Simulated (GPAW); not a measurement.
# Refractive index and extinction of AlP

AlP (space group F4̄3m, No. 216); a = 5.437 Å. The response was computed with LDA in GPAW, with local fields in the random-phase approximation (RPA), on a mesh of 16 × 16 × 16 k-points, with Lorentzian lines of 0.20 eV full width, widened afterwards by a Gaussian of 0.38 eV to dampen the ripples of the k-mesh. The curves follow from the dielectric function.

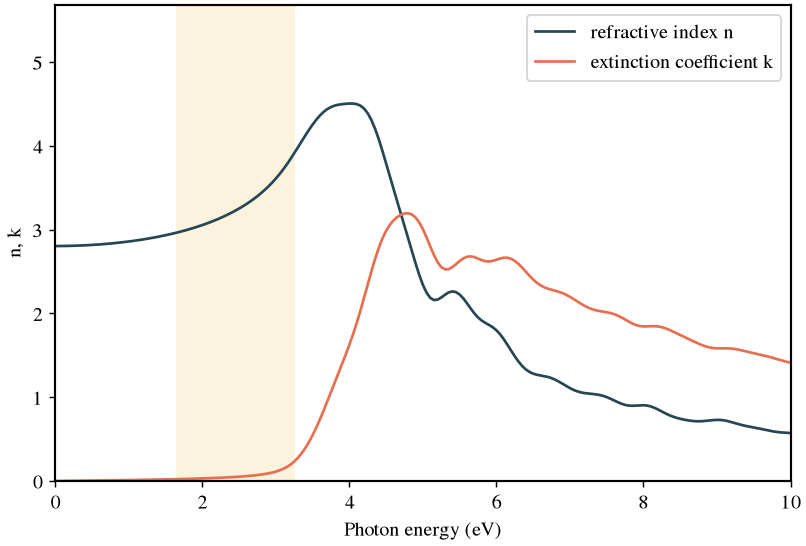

Far below the gap n is 2.80, and at 2 eV it has grown to 3.06. The smallest vertical gap on the mesh is 3.22 eV. n is largest at 4.0 eV, with 4.51. k, which sets how fast the wave dies away, is largest at 4.8 eV (3.20). Past its maximum n falls steeply while k is large: the anomalous dispersion of a strong absorption band. Visible light is shaded.

Small bumps, above all near the onset, can be left over from the k-mesh. The attraction between electron and hole is left out; it would move strength to lower energies. The smallest gap of all, 1.42 eV on the mesh, is indirect; the weak absorption that sets in there needs phonons and is missing here. LDA as a rule gives too small gaps, so direct absorption probably starts at a higher energy in the real crystal.

Wall times in the study that this comes from, which may hold more runs than are used here (GPAW, LDA, AlP, 2 atoms, cutoff 450 eV), all on 1 thread of AMD EPYC 9R45 (Zen 5), shared host:

| run | k-mesh | local-field cutoff | wall time |
| --- | --- | --- | --- |
| SCF | 7×7×7 | – | 1.7 s |
| states at fixed density | 16×16×16 | – | 18 s |
| dielectric function | 16×16×16 | 60 eV | 3.5 s |

Each time is that of one step. Some steps read the files of earlier runs, which need not all be listed here.
